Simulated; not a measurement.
Single-point calculation, with input and output: ZnO$_{2}$

ZnO$_{2}$ (12 atoms in the cell), computed with DFT LDA, scalar-relativistic, plane waves, PAW, PAW set soft_1, no spin polarisation.

The structure derives from a Materials Project entry. Figures and captions count atoms from 1; the log counts them from 0 in places.

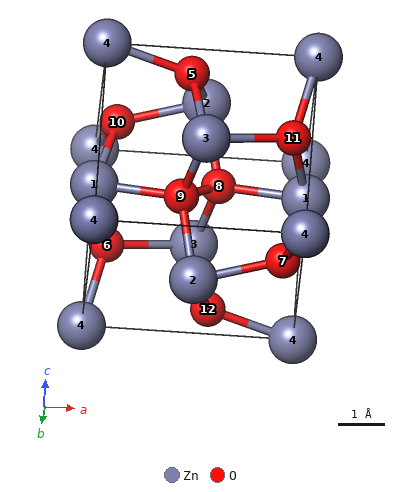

*The structure (ball-and-stick view of the cell of the calculation, seen at an oblique angle; atoms are numbered from 1 in the order of the input). An atom can appear more than once, as a periodic image.*

Near neighbours in the periodic cell (some may lie outside the picture): Zn has 6 O at 1.97 to 2.07 Å; O has 1 O at 1.39 to 1.51 Å and 3 Zn at 1.97 to 2.07 Å.

### The input
```yaml
crystal:
  lattice:
    - [4.6750237992, 0.1439375079, 0.1439375079]
    - [0.1439375079, 4.6750237992, 0.1439375079]
    - [0.1439375079, 0.1439375079, 4.6750237992]
  atoms:
    - { symbol: Zn, position: [0.0, 0.5, 0.5] }
    - { symbol: Zn, position: [0.5, 0.5, 0.0] }
    - { symbol: Zn, position: [0.5, 0.0, 0.5] }
    - { symbol: Zn, position: [0.0, 0.0, 0.0] }
    - { symbol: O, position: [0.4124106084, 0.0875893916, 0.9124106084] }
    - { symbol: O, position: [0.0875893916, 0.9124106084, 0.4124106084] }
    - { symbol: O, position: [0.9124106084, 0.4124106084, 0.0875893916] }
    - { symbol: O, position: [0.5875893916, 0.5875893916, 0.5875893916] }
    - { symbol: O, position: [0.4124106084, 0.4124106084, 0.4124106084] }
    - { symbol: O, position: [0.0875893916, 0.5875893916, 0.9124106084] }
    - { symbol: O, position: [0.9124106084, 0.0875893916, 0.5875893916] }
    - { symbol: O, position: [0.5875893916, 0.9124106084, 0.0875893916] }
basis:
  ecutwfc: 520.0
kpoints:
  mp_grid: { grid: [6, 6, 6] }
hamiltonian:
  xc: lda
  pseudopotentials: { kind: paw, paw: { folder: soft_1 } }
scf:
  occupations: { method: gaussian, width: 0.05 }
output:
  forces: true
  stress: true
  eigenvalues: true
  write_density: true
  write_potential: true
  elf: true
  volumetric_format: npy
```

Run on 4 threads of Arm Neoverse V1, 24 GiB of memory available, shared host.

Run as:
```bash
dft run input.yaml --threads 4 --pin off --max-ram 8192MiB --backend cpu --events-out ev --progress --plain --runs-dir out
```

### Output
```
Warning: [file] the record states the generating functional pbe (its physics header spells it `PBE`), which answers neither for hamiltonian.xc's functional nor for the lda family's — results may be inconsistent (PPs are generated against a specific XC)
Warning: [file] the record states the generating functional pbe (its physics header spells it `PBE`), which answers neither for hamiltonian.xc's functional nor for the lda family's — results may be inconsistent (PPs are generated against a specific XC)
Engine: dft, aarch64-unknown-linux-gnu
Pseudopotentials: kind: paw
Pseudopotential: Zn, paw, valence charge 12, recommended cutoff 420 eV (normal), [file]
Pseudopotential: O, paw, valence charge 6, recommended cutoff 420 eV (normal), [file]
Functional definition: SPW92
  exchange = slater_x
  correlation = pw_c
Crystal: 12 atoms, lattice volume = 101.892 Å³
Basis set: ecut = 520 eV, 2723 PW (Γ)
Bands: 60, of which v1, the nominal top of the filled ones, is band 48 counted from 1 (47 counted from 0)
Symmetry: 6 space group operations
Space group: R-3 (ITA 148), of the structure as read, at distance tolerance 4.7e-5 Å
k-points: 40 of 216
Non-local potential: Zn, projectors of the file, l = 0: 2, l = 1: 2, l = 2: 3, l = 3: 1
Non-local potential: O, projectors of the file, l = 0: 2, l = 1: 2, l = 2: 1
PAW form: soft (Blöchl's): semilocal exchange-correlation on the pseudo side does not see the compensation charge
PAW frozen core: Zn, regenerated for the run's functional, and the local potential with it (the file was generated under x = pbe(κ = 0.804, μ = 0.2195149727645171), c = pbe(β = 0.06672455060314922))
PAW frozen core: O, regenerated for the run's functional, and the local potential with it (the file was generated under x = pbe(κ = 0.804, μ = 0.2195149727645171), c = pbe(β = 0.06672455060314922))
PAW one-centre angular grid: Zn, 590 points (default); XC on 64 Gauss nodes
PAW one-centre angular grid: O, 110 points (default); XC on 64 Gauss nodes
Initial density: superposition of atomic densities (chi_scale 0.1, normalization cell, long waves kept (reshape's long-wave potential 0.00 eV rms))
Initial wavefunctions: pseudopotential atomic-orbital guess
Functional: x = slater, c = lda
SCF iter   1: F=—  HF=-17423.921580 eV  |F-HF|=—  |Δ(HF+E_count)|=         —  Δρ=1.89e-1  dr2=2.15e1  ethr=3.10e-3  ⟨swp⟩=6.4  Hψ=10512  notcnv=0  defer=34
preconditioner: auto → Resta (q_TF=auto, 2.701 Å⁻¹)  ε∞=6.0  [insulator: Δε(μ)=2.316 eV  Ē_g=16.178 eV  σ=0.050 eV  W_gap=1.00  n_scr=32 (ndim 8)  ℏωp=36.0 eV  f_vac=0.000  D(μ)=0.00/eV (n_scr^D=0)  ε∞_Penn≈6.0]
SCF iter   2: F=—  HF=-17417.172649 eV  |F-HF|=—  |Δ(HF+E_count)|=    6.75e0  Δρ=6.75e-2  dr2=2.85e0  ethr=3.10e-3  ⟨swp⟩=4.0  Hψ=6151  notcnv=0  defer=251
SCF iter   3: F=—  HF=-17415.743756 eV  |F-HF|=—  |Δ(HF+E_count)|=    1.43e0  Δρ=3.23e-2  dr2=8.15e-1  ethr=2.97e-3  ⟨swp⟩=2.0  Hψ=4449  notcnv=0  defer=262
SCF iter   4: F=—  HF=-17415.515788 eV  |F-HF|=—  |Δ(HF+E_count)|=   2.28e-1  Δρ=1.54e-2  dr2=8.17e-2  ethr=8.49e-4  ⟨swp⟩=3.0  Hψ=4128  notcnv=0  defer=262
SCF iter   5: F=—  HF=-17415.565692 eV  |F-HF|=—  |Δ(HF+E_count)|=   4.99e-2  Δρ=3.83e-3  dr2=8.70e-3  ethr=8.51e-5  ⟨swp⟩=2.1  Hψ=4462  notcnv=0  defer=278
SCF iter   6: F=—  HF=-17415.561922 eV  |F-HF|=—  |Δ(HF+E_count)|=   3.77e-3  Δρ=1.28e-3  dr2=8.93e-4  ethr=9.06e-6  ⟨swp⟩=2.0  Hψ=3664  notcnv=0  defer=278
SCF iter   7: F=—  HF=-17415.562031 eV  |F-HF|=—  |Δ(HF+E_count)|=   1.09e-4  Δρ=5.94e-4  dr2=1.89e-4  ethr=9.30e-7  ⟨swp⟩=2.0  Hψ=3557  notcnv=0  defer=278
SCF iter   8: F=—  HF=-17415.561974 eV  |F-HF|=—  |Δ(HF+E_count)|=   5.68e-5  Δρ=1.54e-4  dr2=1.87e-5  ethr=1.97e-7  ⟨swp⟩=2.0  Hψ=3621  notcnv=0  defer=278
SCF iter   9: F=—  HF=-17415.561974 eV  |F-HF|=—  |Δ(HF+E_count)|=   1.07e-7  Δρ=2.31e-5  dr2=5.42e-7  ethr=1.95e-8  ⟨swp⟩=2.0  Hψ=3353  notcnv=0  defer=278
SCF iter  10: F=-17415.561974 eV  HF=-17415.561974 eV  |F-HF|=2.03e-8  |Δ(HF+E_count)|=   6.62e-9  Δρ=4.32e-6  dr2=3.12e-8  ethr=1.04e-10  ⟨swp⟩=18.1  Hψ=21258  notcnv=0
SCF 1 converged in 10 iterations: F = -17415.561974 eV  dr2 = 3.12e-8
  greatest PAW one-centre occupation: 0.996 electrons in one spin orbital (limit 2), on the Zn atom at site 3 (counted from 0), in its partial waves of l = 2
```

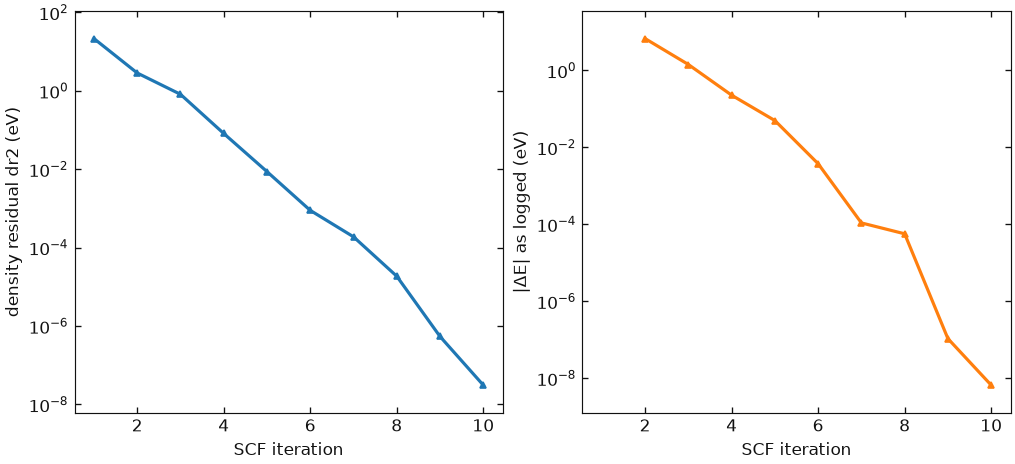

*Convergence of the self-consistent field: density residual dr2 and size of the energy change against the SCF iteration.*

The residual falls at every step.

```
SCF converged after 10 iterations
Free energy (F): -17415.561974 eV
Harris-Foulkes:  -17415.561974 eV  (|F-HF|=2.03e-8)
Internal energy: -17415.561974 eV  (E = F + TS)
E sigma→0 (E₀):  -17415.561974 eV
Fermi energy:    11.582963 eV
--- Per-component energies (eV) ---
  E_band       = 285.411637
  E_kinetic    = 1943.414472
  E_local      = -8946.096274  (includes V_loc(G=0)·N_el)
  E_nonlocal   = 3760.737649
  E_hartree    = 3262.367609
  E_xc         = -873.601798
  E_vxc        = -929.975765  (∫ρ·V_xc dr)
  E_paw        = -8529.047688  (= ΣΔE_a)
  E_vpaw       = -2067.402115  (= ΣTr[D̂ρ^β])
  E_aug_tail   = 0.002048  (compensation charges beyond the density's cutoff)
  E_ewald      = -8040.341938
  E_core_change = 7.003946  (= ΣΔE_core)
  E_smearing   = -0.000000  (= −TS)
  E_closure    = 0.000000  (closes the sum)
  Σ components = -17415.561974   (vs F -17415.561974, Δ=0.00e0)
--- Forces (eV/Å), atoms counted from 1 ---
  atom   1  Zn     0.00000000     0.00000000     0.00000000
  atom   2  Zn     0.00000000    -0.00000000     0.00000000
  atom   3  Zn     0.00000000     0.00000000     0.00000000
  atom   4  Zn     0.00000000    -0.00000000    -0.00000000
  atom   5  O     -0.72718533     1.19979351    -0.76225474
  atom   6  O      1.19979351    -0.76225474    -0.72718533
  atom   7  O     -0.76225474    -0.72718533     1.19979351
  atom   8  O     -0.81764505    -0.81764505    -0.81764505
  atom   9  O      0.81764505     0.81764505     0.81764505
  atom  10  O      0.76225474     0.72718533    -1.19979351
  atom  11  O     -1.19979351     0.76225474     0.72718533
  atom  12  O      0.72718533    -1.19979351     0.76225474
  max |Σ_I F_I| component: 6.66e-16 eV/Å
--- Stress (GPa, compression-positive) ---
       19.642215      -7.964965      -7.964965
       -7.964965      19.642215      -7.964965
       -7.964965      -7.964965      19.642215
  P = ⅓ Tr σ = 19.6422 GPa (196.422 kbar)
--- Band table (eV; the first three rows and the last of 40) ---
  k-point 0: bands = ["-13.3682", "-12.5337", "-12.5337", "-11.7337", "-6.2787", "-5.2618", "-5.2618", "-4.7073", "1.6123", "1.7892", "1.9670", "1.9670", "2.7043", "2.8712", "2.8712", "3.8207", "3.8207", "3.8831", "3.8831", "4.1105", "4.3157", "4.3157", "4.7281", "4.8735", "4.8735", "4.9372", "4.9947", "4.9947", "5.0598", "5.2262", "5.2262", "5.2510", "5.2510", "5.2909", "5.3483", "5.3705", "5.3705", "5.5681", "5.5681", "5.7106", "7.4434", "7.4434", "7.6596", "10.4995", "10.4995", "10.5449", "10.9768", "10.9768", "12.6642", "14.4289", "15.1524", "15.1524", "15.1791", "18.4687", "18.4687", "18.7891", "21.0779", "21.0779", "21.4305", "21.9373"]
  k-point 1: bands = ["-13.3085", "-12.5732", "-12.5257", "-11.7431", "-6.3017", "-5.2696", "-5.2504", "-4.7724", "1.5660", "1.6315", "1.8483", "1.9549", "2.7101", "2.8861", "2.9434", "3.3762", "3.7354", "3.8388", "3.9825", "4.1488", "4.2101", "4.3553", "4.4251", "4.7497", "4.8960", "4.9533", "5.0101", "5.2057", "5.2347", "5.2450", "5.2643", "5.2917", "5.3615", "5.3761", "5.4073", "5.5461", "5.6504", "5.6742", "5.7554", "6.0433", "7.4121", "7.5952", "7.8018", "10.3031", "10.3690", "10.5109", "10.6634", "10.9419", "12.5750", "14.2125", "15.0658", "15.1735", "15.6467", "18.2435", "18.4314", "18.6741", "20.9852", "21.0406", "21.3197", "21.4527"]
  k-point 2: bands = ["-13.1499", "-12.6950", "-12.5095", "-11.7586", "-6.3477", "-5.2791", "-5.2147", "-4.9172", "1.3312", "1.4023", "1.7091", "1.9184", "2.6508", "2.9074", "3.1241", "3.1562", "3.5858", "3.7359", "3.8661", "3.9399", "4.2130", "4.4289", "4.5432", "4.5730", "4.8926", "4.9883", "5.0339", "5.1707", "5.2396", "5.2785", "5.3468", "5.3914", "5.4269", "5.4608", "5.5193", "5.6040", "5.9241", "6.0427", "6.3222", "7.0397", "7.2504", "8.1547", "8.3763", "9.5721", "9.8985", "10.0265", "10.5013", "10.8610", "12.4412", "14.1203", "14.8280", "15.1701", "16.3827", "17.7120", "18.3228", "18.3721", "20.3852", "20.8211", "21.2047", "21.5225"]
  k-point 39: bands = ["-12.7800", "-12.6263", "-12.6263", "-11.7293", "-6.7167", "-5.5186", "-5.4846", "-5.4846", "1.4989", "1.6585", "1.6585", "1.8712", "2.5878", "2.7565", "2.7565", "2.8468", "2.8853", "2.8853", "3.0857", "3.0857", "5.0251", "5.0589", "5.0589", "5.1331", "5.1331", "5.2073", "5.2563", "5.2563", "5.2710", "5.4014", "5.4014", "5.5117", "6.4762", "6.6559", "6.6762", "6.6762", "7.3078", "7.3078", "7.8924", "7.8924", "8.0408", "8.1283", "8.1283", "8.2705", "8.2705", "8.3129", "8.6029", "8.6029", "13.1222", "15.2516", "15.5832", "15.5832", "17.5687", "17.5687", "17.8113", "17.9466", "18.1797", "18.1797", "18.3820", "18.9610"]
```

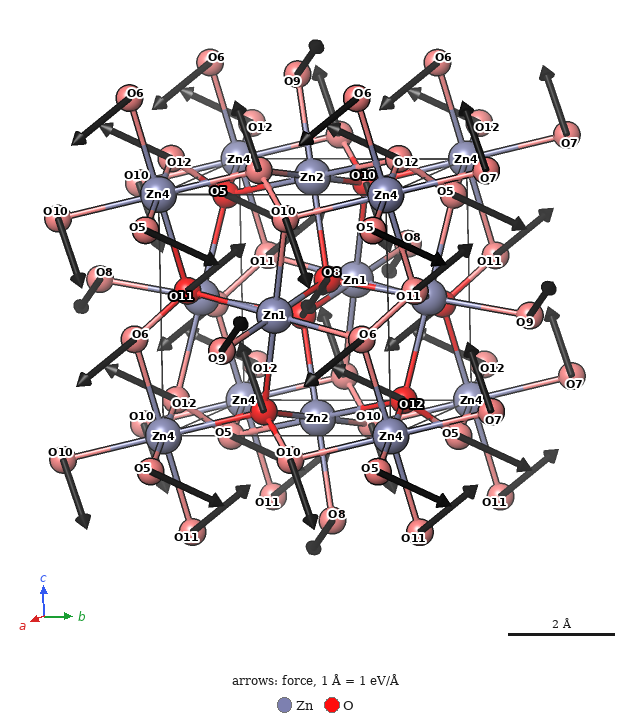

*Forces on the atoms as black arrows (ball-and-stick view of the cell of the calculation, seen slightly off an axis; neighbours outside the cell are drawn fainter; atoms are numbered from 1 in the order of the input).*

The largest act on O5, O6, O7, O10, O11, O12 (1.60 eV/Å); O8, O9 (1.42 eV/Å). The geometry is not a stationary point of this energy.

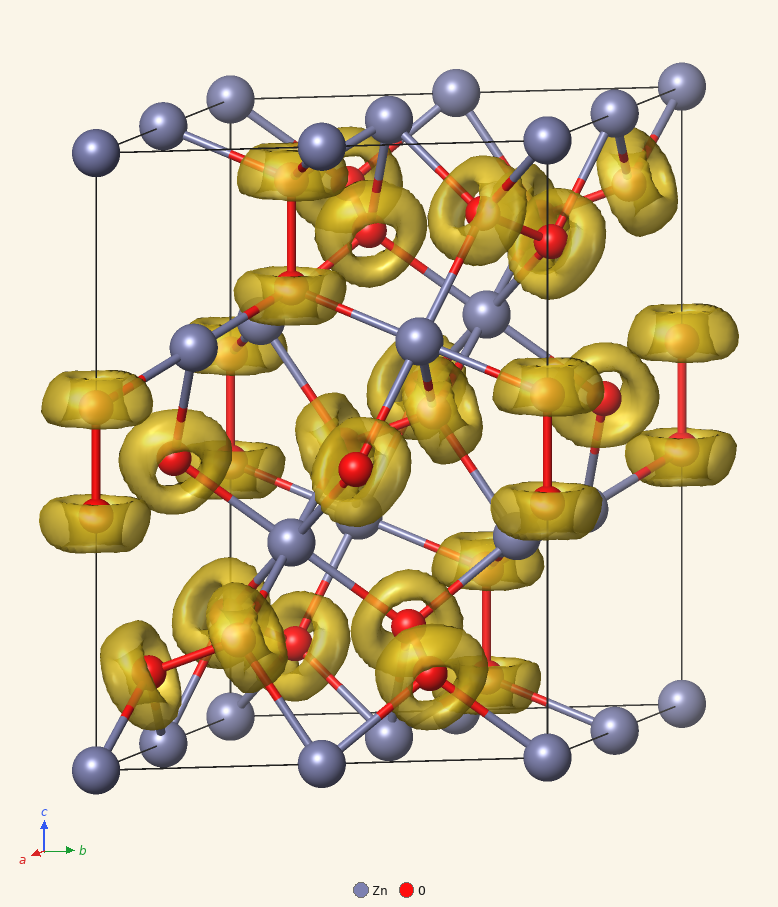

*Isosurface of the ELF at 0.8 (yellow), seen slightly off an axis. Core shells and regions of very low density are left out. Sticks mark near contacts. The outline is the cell set on symmetry axes.*

Zn–O (1.97 Å): the ELF is about 0.20 at the midpoint. The fields are those of the smooth PAW valence density.

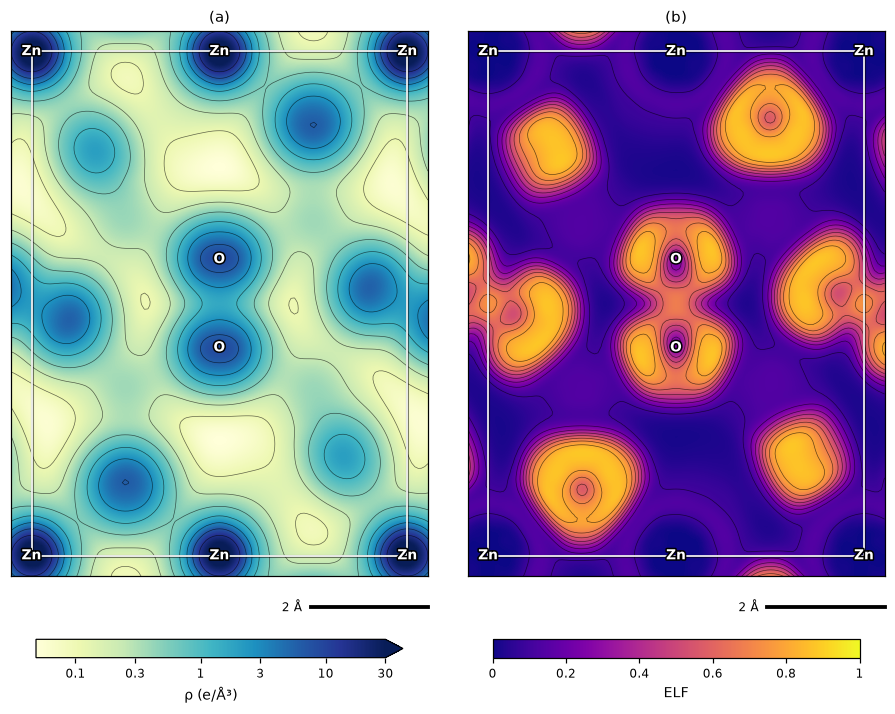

*(a) valence electron density; (b) electron localisation function on the (100) plane of the conventional cell.*

The section cuts through Zn and O sites. O–O (1.51 Å): ρ is about 1.6 e/Å³ halfway; the ELF peaks at about 0.70 between the atoms. Away from the nuclei the density in this plane falls to 0.05 e/Å³ at its lowest.

### Summary

```tsv
quantity	value
outcome	converged
space group (tolerance 0.01 Å)	R-3 (148)
electrons treated	96
free energy	−17415.5620 eV
Fermi energy	11.583 eV
gap on the k-point mesh	1.21 eV
pressure	19.64 GPa
largest force (length of the vector)	1.597 eV/Å
wall time	10 s (CPU time 39 s)
peak memory	0.63 GiB
```

Warnings of the run: the PAW datasets were made with another functional. The cell is under a pressure of 19.6 GPa at this level, so it is not at its equilibrium volume.
